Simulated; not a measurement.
**Cr: single-point calculation**

The run: single-point calculation of Cr (P6₃/mmc, 2 atoms in the cell). Method and program: DFT, LDA, PAW with the program's default frozen-core files, scalar-relativistic, spin-polarised.

The structure derives from an entry of the Crystallography Open Database. It belongs to a series of runs on one base structure; here: anisotropy by the force theorem, PAW files. Figures and captions count atoms from 1; the log counts them from 0 in places.

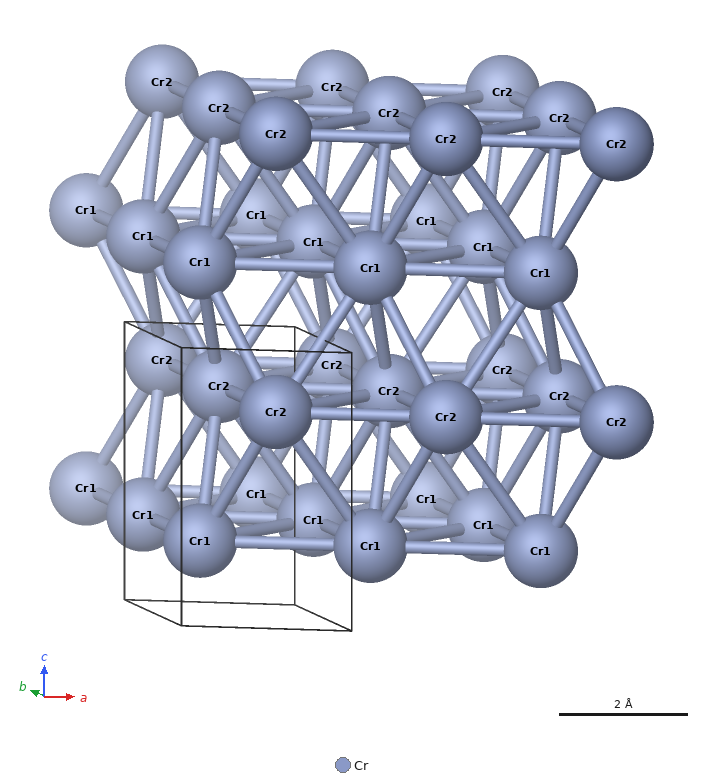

Fig. 1: The structure (ball-and-stick view of the cell of the calculation, repeated 3 × 3 × 2, seen slightly off an axis; atoms are numbered from 1 in the order of the input).

**Results in brief**

```csv
quantity,value
outcome,converged
space group (tolerance 0.01 Å),P6₃/mmc (194)
electrons treated,28
free energy,−6644.3178 eV
Fermi energy,14.868 eV
net moment of the cell,1.41 μB
integrated absolute moment,1.41 μB
hardware,"2 threads of AMD EPYC (Zen 5), 32 GiB of memory available, shared host"
wall time,6.8 s (CPU time 13 s)
peak memory,0.54 GiB
```

**Input**
```yaml
crystal:
  lattice:
    - [2.714, 0.0, 0.0]
    - [-1.357, 2.3503929459, 0.0]
    - [0.0, 0.0, 4.41]
  atoms:
    - { symbol: Cr, position: [0.3333333333, 0.6666666667, 0.25], spin: 0.6 }
    - { symbol: Cr, position: [0.6666666667, 0.3333333333, 0.75], spin: 0.6 }
magnetization:
  spin_polarized: true
kpoints:
  mp_grid: { grid: [11, 11, 6] }
scf:
  occupations: { method: fermi_dirac, width: 0.025 }
  lower_state_search: "off"
hamiltonian:
  xc: lda
  pseudopotentials: { kind: paw }
output:
  eigenvalues: false
  eigenstates:
    nscf_kmesh: { grid: [16, 16, 9] }
    top_band: c24
    magnetocrystalline_anisotropy:
      directions: [[0.0, 0.0, 1.0], [1.0, 0.0, 0.0], [0.8660254, 0.5, 0.0]]
```

Command:
```bash
dft run input.yaml --threads 2 --pin off --max-ram 4096MiB --backend cpu --events-out ev --progress --plain --runs-dir out
```

**Output**
```
settings of this run that can trade accuracy for cost: output.eigenvalues: false. Do not mix this run's numbers with those of runs without the same settings; the input reference describes each key
Engine: dft, x86_64-unknown-linux-gnu
Pseudopotentials: kind: paw
Pseudopotential: Cr, paw, valence charge 14, recommended cutoff 420 eV (normal), Cr.paw
Functional definition: SPW92
  exchange = slater_x
  correlation = pw_c
Crystal: 2 atoms, lattice volume = 28.131 Å³
Basis set: ecut = 420 eV, 549 PW (Γ)
Bands: 19, of which v1, the nominal top of the filled ones, is band 14 counted from 1 (13 counted from 0)
Symmetry: 24 space group operations
Space group: P63/mmc (ITA 194), of the structure as read, at distance tolerance 3.0e-5 Å
Magnetic group: BNS 194.263 (UNI 1493), of the structure as read, at distance tolerance 3.0e-5 Å
k-points: 64 of 726
Non-local potential: Cr, projectors of the file, l = 0: 3, l = 1: 2, l = 2: 3, l = 3: 1
PAW form: soft (Blöchl's): semilocal exchange-correlation on the pseudo side does not see the compensation charge
PAW frozen core: Cr, regenerated for the run's functional, and the local potential with it (the file was generated under x = pbe(κ = 0.804, μ = 0.2195149727645171), c = pbe(β = 0.06672455060314922))
PAW one-centre angular grid: Cr, 590 points (default); XC on 64 Gauss nodes
Initial density: superposition of atomic densities (chi_scale 0.1, normalization cell)
Starting moments: Σ|m| = 1.2 μB on 2 of 2 sites
Initial wavefunctions: pseudopotential atomic-orbital guess
Functional: x = slater, c = lda
SCF iter   1: F=—  HF=-6648.246582 eV  |F-HF|=—  |Δ(HF+E_count)|=         —  Δρ=1.50e-1 (↑1.50e-1 ↓9.95e-2)  dr2=1.53e1  dr2_m=2.00e-1  M=0.714 μB ∫|m|=0.715 μB  β_m=0.30  ethr=3.10e-3  ⟨swp⟩=3.2  Hψ=8746  notcnv=0
preconditioner: auto → none  [metal: Δε(μ)=0.007 eV  Ē_g=4.251 eV  σ=0.025 eV  W_gap=0.07  n_scr=8 (ndim 8)  ℏωp=24.3 eV  f_vac=0.000  D(μ)=3.50/eV (n_scr^D=42)  sad-step TF]
SCF iter   2: F=—  HF=-6645.174045 eV  |F-HF|=—  |Δ(HF+E_count)|=    3.07e0  Δρ=6.41e-2 (↑6.41e-2 ↓4.53e-2)  dr2=3.25e0  dr2_m=3.46e-2  M=0.916 μB ∫|m|=0.916 μB  β_m=0.30  ethr=3.10e-3  ⟨swp⟩=2.1  Hψ=5621  notcnv=0  defer=21
SCF iter   3: F=—  HF=-6644.392442 eV  |F-HF|=—  |Δ(HF+E_count)|=   7.82e-1  Δρ=1.68e-2 (↑1.32e-2 ↓1.68e-2)  dr2=9.24e-2  dr2_m=1.78e-3  M=1.033 μB ∫|m|=1.033 μB  β_m=1.00  ethr=3.10e-3  ⟨swp⟩=2.7  Hψ=5098  notcnv=0  defer=20
SCF iter   4: F=—  HF=-6644.319912 eV  |F-HF|=—  |Δ(HF+E_count)|=   7.25e-2  Δρ=6.06e-3 (↑6.06e-3 ↓5.60e-3)  dr2=2.90e-2  dr2_m=5.98e-5  M=1.046 μB ∫|m|=1.046 μB  β_m=1.00  ethr=3.30e-4  ⟨swp⟩=2.6  Hψ=5562  notcnv=0  defer=17
SCF iter   5: F=—  HF=-6644.310564 eV  |F-HF|=—  |Δ(HF+E_count)|=   9.35e-3  Δρ=2.63e-3 (↑2.63e-3 ↓7.43e-4)  dr2=1.90e-3  dr2_m=3.61e-4  M=1.070 μB ∫|m|=1.070 μB  β_m=1.00  ethr=1.04e-4  ⟨swp⟩=3.1  Hψ=4860  notcnv=0  defer=17
SCF iter   6: F=—  HF=-6644.313612 eV  |F-HF|=—  |Δ(HF+E_count)|=   3.05e-3  Δρ=1.45e-3 (↑1.45e-3 ↓5.23e-4)  dr2=6.48e-4  dr2_m=8.73e-5  M=1.084 μB ∫|m|=1.084 μB  β_m=1.00  ethr=6.80e-6  ⟨swp⟩=2.8  Hψ=4147  notcnv=0  defer=17
SCF iter   7: F=—  HF=-6644.316299 eV  |F-HF|=—  |Δ(HF+E_count)|=   2.69e-3  Δρ=8.45e-4 (↑8.45e-4 ↓2.47e-4)  dr2=1.46e-4  dr2_m=4.96e-5  M=1.095 μB ∫|m|=1.095 μB  β_m=1.00  ethr=2.32e-6  ⟨swp⟩=2.0  Hψ=4830  notcnv=0  defer=17
SCF iter   8: F=—  HF=-6644.316778 eV  |F-HF|=—  |Δ(HF+E_count)|=   4.79e-4  Δρ=5.00e-4 (↑5.00e-4 ↓2.84e-4)  dr2=1.34e-5  dr2_m=3.75e-5  M=1.105 μB ∫|m|=1.105 μB  β_m=0.30  ethr=5.23e-7  ⟨swp⟩=2.0  Hψ=4815  notcnv=0  defer=17
Mixer restart at iter 8: flushing history
spin-set hold released at iteration 8 (site moments contracting): the magnetisation degrees of freedom join the quasi-Newton model from the next iteration; the mixer history was flushed
SCF iter   9: F=—  HF=-6644.316921 eV  |F-HF|=—  |Δ(HF+E_count)|=   1.43e-4  Δρ=5.83e-4 (↑5.83e-4 ↓4.41e-4)  dr2=5.28e-6  dr2_m=6.68e-5  M=1.111 μB ∫|m|=1.111 μB  β_m=0.47  ethr=4.77e-8  ⟨swp⟩=2.0  Hψ=3409  notcnv=0  defer=17
SCF iter  10: F=—  HF=-6644.317139 eV  |F-HF|=—  |Δ(HF+E_count)|=   2.19e-4  Δρ=7.86e-4 (↑7.86e-4 ↓7.11e-4)  dr2=1.58e-6  dr2_m=1.44e-4  M=1.135 μB ∫|m|=1.135 μB  β_m=0.56  ethr=1.89e-8  ⟨swp⟩=2.0  Hψ=4261  notcnv=0  defer=17
SCF iter  11: F=—  HF=-6644.317245 eV  |F-HF|=—  |Δ(HF+E_count)|=   1.06e-4  Δρ=8.33e-4 (↑6.01e-4 ↓8.33e-4)  dr2=1.52e-5  dr2_m=1.32e-4  M=1.161 μB ∫|m|=1.161 μB  β_m=0.08  ethr=5.65e-9  ⟨swp⟩=2.4  Hψ=4400  notcnv=0  defer=17
SCF iter  12: F=—  HF=-6644.317284 eV  |F-HF|=—  |Δ(HF+E_count)|=   3.89e-5  Δρ=6.91e-4 (↑6.64e-4 ↓6.91e-4)  dr2=2.40e-7  dr2_m=1.18e-4  M=1.173 μB ∫|m|=1.173 μB  β_m=0.09  ethr=5.65e-9  ⟨swp⟩=2.5  Hψ=4260  notcnv=0  defer=17
SCF iter  13: F=—  HF=-6644.317368 eV  |F-HF|=—  |Δ(HF+E_count)|=   8.38e-5  Δρ=6.65e-4 (↑6.26e-4 ↓6.65e-4)  dr2=1.22e-5  dr2_m=1.01e-4  M=1.197 μB ∫|m|=1.197 μB  β_m=0.13  ethr=3.57e-10  ⟨swp⟩=5.2  Hψ=10090  notcnv=0
SCF iter  14: F=—  HF=-6644.317495 eV  |F-HF|=—  |Δ(HF+E_count)|=   1.28e-4  Δρ=6.14e-4 (↑6.05e-4 ↓6.14e-4)  dr2=1.60e-5  dr2_m=8.83e-5  M=1.232 μB ∫|m|=1.232 μB  β_m=0.10  ethr=8.56e-10  ⟨swp⟩=2.5  Hψ=4484  notcnv=0
SCF iter  15: F=—  HF=-6644.317686 eV  |F-HF|=—  |Δ(HF+E_count)|=   1.91e-4  Δρ=4.98e-4 (↑4.98e-4 ↓4.43e-4)  dr2=1.24e-5  dr2_m=5.18e-5  M=1.303 μB ∫|m|=1.303 μB  β_m=0.45  ethr=8.56e-10  ⟨swp⟩=3.0  Hψ=4970  notcnv=0
SCF iter  16: F=—  HF=-6644.317791 eV  |F-HF|=—  |Δ(HF+E_count)|=   1.05e-4  Δρ=3.02e-4 (↑2.97e-4 ↓3.02e-4)  dr2=2.20e-6  dr2_m=2.20e-5  M=1.460 μB ∫|m|=1.460 μB  β_m=0.55  ethr=8.56e-10  ⟨swp⟩=3.4  Hψ=5551  notcnv=0  defer=1
SCF iter  17: F=—  HF=-6644.317828 eV  |F-HF|=—  |Δ(HF+E_count)|=   3.64e-5  Δρ=3.82e-5 (↑3.82e-5 ↓3.28e-5)  dr2=1.08e-7  dr2_m=2.73e-7  M=1.417 μB ∫|m|=1.417 μB  β_m=0.70  ethr=8.56e-10  ⟨swp⟩=2.7  Hψ=4609  notcnv=0  defer=1
iter 18 did not close the SCF: its close was put off for a magnetic moment that had not settled (scf_convergence_deferred on its scf_iter line)
SCF iter  18: F=-6644.317828 eV  HF=-6644.317828 eV  |F-HF|=6.27e-9  |Δ(HF+E_count)|=   2.41e-7  Δρ=1.72e-5 (↑1.72e-5 ↓1.35e-5)  dr2=2.73e-8  dr2_m=5.25e-8  M=1.415 μB ∫|m|=1.415 μB  β_m=0.85  ethr=3.57e-10  ⟨swp⟩=2.3  Hψ=5070  notcnv=0
iter 19 did not close the SCF: its close was put off for a magnetic moment that had not settled (scf_convergence_deferred on its scf_iter line)
SCF iter  19: F=-6644.317828 eV  HF=-6644.317828 eV  |F-HF|=6.70e-9  |Δ(HF+E_count)|=   5.43e-8  Δρ=6.09e-6 (↑2.06e-6 ↓6.09e-6)  dr2=7.29e-9  dr2_m=2.86e-9  M=1.414 μB ∫|m|=1.414 μB  β_m=0.78  ethr=9.75e-11  ⟨swp⟩=1.0  Hψ=7085  notcnv=0
SCF iter  20: F=-6644.317828 eV  HF=-6644.317828 eV  |F-HF|=1.22e-9  |Δ(HF+E_count)|=   2.85e-9  Δρ=2.02e-6 (↑2.02e-6 ↓8.98e-7)  dr2=1.38e-9  dr2_m=2.24e-10  M=1.414 μB ∫|m|=1.414 μB  ethr=2.60e-11  ⟨swp⟩=1.0  Hψ=6856  notcnv=0
SCF 1 converged in 20 iterations: F = -6644.317828 eV  dr2 = 1.38e-9
  greatest PAW one-centre occupation: 1.000 electrons in one spin orbital (limit 2), on the Cr atom at site 1 (counted from 0), in its partial waves of l = 0
```

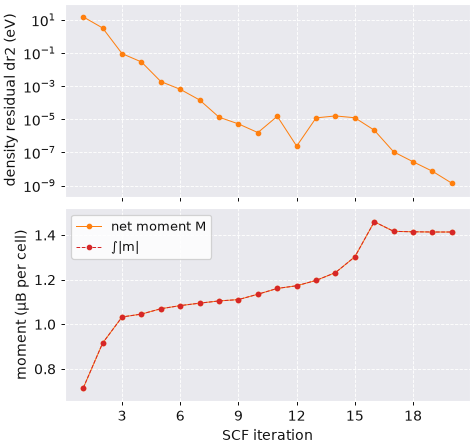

Fig. 2: Convergence of the self-consistent field: density residual dr2 and magnetic moment against the SCF iteration. The residual falls unevenly and jumps up by a factor of two or more 2 times on the way down. The net moment goes from 0.7 to 1.4 μB per cell.

```
NSCF: frozen V_eff on 150 k-points
Magnetocrystalline anisotropy: 0 of 150 k-points coupled
Magnetocrystalline anisotropy: 64 of 150 k-points coupled
Magnetocrystalline anisotropy: 128 of 150 k-points coupled
Magnetocrystalline anisotropy: 150 of 150 k-points coupled
SCF converged after 20 iterations
Magnetization: 1.4136 μB (14.7068 up, 13.2932 down)
Absolute magnetization: 1.4136 μB (∫|ρ↑−ρ↓|, with the PAW one-centre terms)
Spin contamination: 0.0018 ħ² per cell (⟨S²⟩ above its minimum at these occupations)
Per-site moments (μB) at R_I (Å): [(0.6429948918118229, 1.1158327308725133), (0.6429948918118228, 1.1158327308725133)]
Free energy (F): -6644.317828 eV
Harris-Foulkes:  -6644.317828 eV  (|F-HF|=1.22e-9)
Internal energy: -6644.307798 eV  (E = F + TS)
E sigma→0 (E₀):  -6644.312813 eV
Entropy (-TS):   -0.010029 eV (-5.015 meV/atom)
Fermi energy:    14.867551 eV
--- Per-component energies (eV) ---
  E_band       = -396.242735
  E_kinetic    = 678.940729
  E_local      = -2705.450339  (includes V_loc(G=0)·N_el)
  E_nonlocal   = 165.978567
  E_hartree    = 1146.945788
  E_xc         = -274.128046
  E_vxc        = -351.512718  (∫ρ·V_xc dr)
  E_paw        = -2280.503510  (= ΣΔE_a)
  E_vpaw       = -478.093794  (= ΣTr[D̂ρ^β])
  E_aug_tail   = 0.000727  (compensation charges beyond the density's cutoff)
  E_ewald      = -3376.821965
  E_core_change = 0.730249  (= ΣΔE_core)
  E_smearing   = -0.010029  (= −TS)
  E_closure    = 0.000000  (closes the sum)
  Σ components = -6644.317828   (vs F -6644.317828, Δ=0.00e0)
--- Band table (eV; the first three rows and the last of 128) ---
  k-point 0 ↑: bands = ["-56.2721", "-56.1800", "-28.1063", "-27.7364", "-27.7364", "-27.6681", "-27.6681", "-27.6039", "7.8065", "11.3622", "14.3030", "14.3030", "14.3262", "14.6746", "14.6746", "15.1340", "15.1340", "15.3729", "16.3877"]
  k-point 1 ↑: bands = ["-56.2660", "-56.1862", "-28.0734", "-27.7318", "-27.7318", "-27.6726", "-27.6726", "-27.6384", "8.0509", "11.2577", "14.2364", "14.2391", "14.2391", "14.5905", "14.5905", "14.7868", "15.3129", "15.3129", "16.3721"]
  k-point 2 ↑: bands = ["-56.2492", "-56.2032", "-27.9830", "-27.7319", "-27.7194", "-27.7194", "-27.6852", "-27.6852", "8.7478", "10.7509", "13.9999", "14.0164", "14.1845", "14.1845", "14.4068", "14.4068", "15.6790", "15.6790", "16.2747"]
  k-point 63 ↓: bands = ["-55.5256", "-55.5256", "-27.4379", "-27.4379", "-27.3143", "-27.3143", "-27.1040", "-27.1040", "12.9467", "12.9467", "13.5997", "13.5997", "14.1489", "14.1489", "15.6877", "15.6877", "17.0605", "17.0605", "21.1062"]
settings of this run that can trade accuracy for cost: output.eigenvalues: false. Do not mix this run's numbers with those of runs without the same settings; the input reference describes each key
```

**File magnetocrystalline_anisotropy.tsv**
```
# direction_x	direction_y	direction_z	energy_mev	energy_tetrahedra_mev	beyond_first_order_mev	atom_0_mev	atom_1_mev	spread_mev	spread_tetrahedra_mev	orbital_0_along_direction_mub	orbital_1_along_direction_mub
# format = dft-magnetocrystalline-anisotropy/3
# nscf_kmesh_grid = 16 16 9
# nscf_kmesh_shift = 0 0 0
# n_bands = 38
# occupation_method = fermi_dirac
# smearing_width_ev = 2.5e-2
# xc_rung = lda
# a1_ang = 2.7140000000167626e0 0e0 0e0
# a2_ang = -1.3570000000083813e0 2.350392945885483e0 0e0
# a3_ang = 0e0 0e0 4.41e0
# atom = 0 Cr 3.333333333333333e-1 6.666666666666666e-1 2.5e-1
# atom = 1 Cr 6.666666666666666e-1 3.333333333333333e-1 7.5e-1
# kernel_functional = own
# kernel_scale = 1.0398225742210985e0
# goldstone_residual = 9.133543397708884e-3
# bands_end_over_fermi_ev = 3.124397469859973e1
# easy_direction_run = 1
# easy_direction_tetrahedra = 1
# note: energies are of one cell, less the first direction's: energy_mev by the run's own fill, which occupation_method names, and energy_tetrahedra_mev of the same levels with the bands linear between the points of the mesh and Bloechl's part for their curvature
# note: where the run's own fill leaves the directions no energies to compare, not_by_fill_rule says why; its columns and keys are then out, and smearing_width_ev is the width that was tried
# note: beyond_first_order_mev estimates, to leading order, by the run's own fill of its bands, by how much the direction's energy is off, since what the coupling raises is taken to first order in it
# note: the atom columns hold half of the spin-orbit energy about each atom less the first direction's; their fill's energy is their sum to second order in the coupling, and parts from it by the higher ones
# note: the spread columns hold each energy's standard deviation, at fixed occupations, over meshes with a half or a third of the k-points along each axis, whichever gives more
# note: the orbital columns hold the orbital moment along the direction, along which spin up stands, in the sphere of each atom's file, with the sign that the magnetisation is counted by, spin up less spin down: it can be smaller in size than a run's with the coupling, whose moment is of a whole shell (the manual has sizes)
# note: the constants are of the form that the operations of the run's group leave to the energy that keep the mesh, each fill's off its own energies; those of a cube, and of a uniaxial form those beyond the first, are of the fourth order in the coupling, of which what the charge and the moments' lengths answer is left out
# note: each atom line gives the atom's place in the list, from 0, its element and its position in fractions of a1_ang, a2_ang and a3_ang, and each atom_label line the place of an atom of a labelled species and its label
# note: the magnetisation across the run's has the second order of kernel_functional times kernel_scale: own is the run's functional's (under a GGA that of hamiltonian.noncollinear_xc: multicollinear), local_substitute the local functional's, where that is not built: by it, beside two self-consistent runs under PBE and locally_collinear on like files, the number has lain 7 % under to 14 % over in FePt, CoPt, MnBi, Mn2Au, MnPd and CrPt, beside two on other files off by up to 2.2 times, and stretched iron's, under multicollinear, by up to nine times
# note: where the atoms' parts nearly cancel, their sum can be off by most of itself, in part since only the coupling's part in sigma.L is taken: FeAu's has been 0.035 meV where two self-consistent runs had 0.150, and MnPt's 0.015 where they had 0.086
# note: the energy can be off by several times with no warning (the manual has sizes): self-consistent runs along the directions (magnetization.spin_orbit) settle it
# note: the term that Dirac programs add by the small components' spin density, disputed in print, is not in it: 0.003 to 0.035 meV a cell in ten crystals, by the local functional's kernel two fifths of stretched iron's energy, a fifth of FePd's, 6 % of FeGa's, of FeAu's 7 % of -0.45 meV on 8x8x6 points and 28 % of 0.114 on 12x12x9 (the library's files), and under 1 % of six over 0.7 meV
# note: the magnetostatic energy of the magnetisation (its shape anisotropy) is not among them
0e0	0e0	1e0	0e0	0e0	7.02070042639881e-5	0e0	0e0	0e0	0e0	-2.2652445552824255e-3	-2.2652445547549386e-3
1e0	0e0	0e0	-3.2558845600760833e-1	-3.4095440997816695e-1	6.352913352755592e-6	-1.6885763676544127e-1	-1.68857636760748e-1	1.993771873526907e-1	3.4162939973861756e-1	3.891046359529682e-4	3.891046354541795e-4
8.660254028383291e-1	5.000000016387101e-1	0e0	-3.2557304393776576e-1	-3.3822115341308745e-1	6.25393000473337e-6	-1.6883557163282006e-1	-1.6883557162951976e-1	2.0366158715679816e-1	3.4399105076378456e-1	3.8744732683332225e-4	3.874473265122719e-4
```

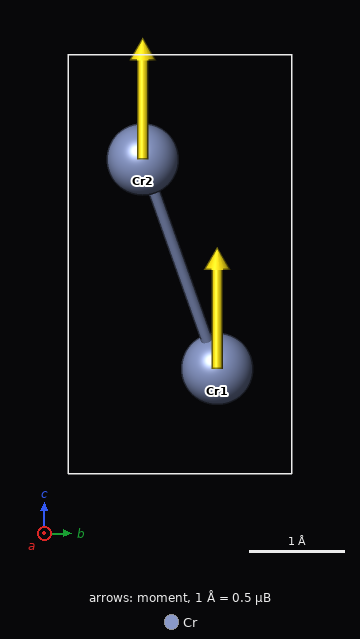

Fig. 3: Magnetic moments of the sites as yellow arrows (ball-and-stick view of the cell of the calculation, along the a axis; atoms are numbered from 1 in the order of the input); small moments hardly show. The run is collinear, so the axis drawn is arbitrary. Site moments: Cr1, Cr2 (0.64 μB). They are counted near the atoms and needn't add up to the moment of the cell.
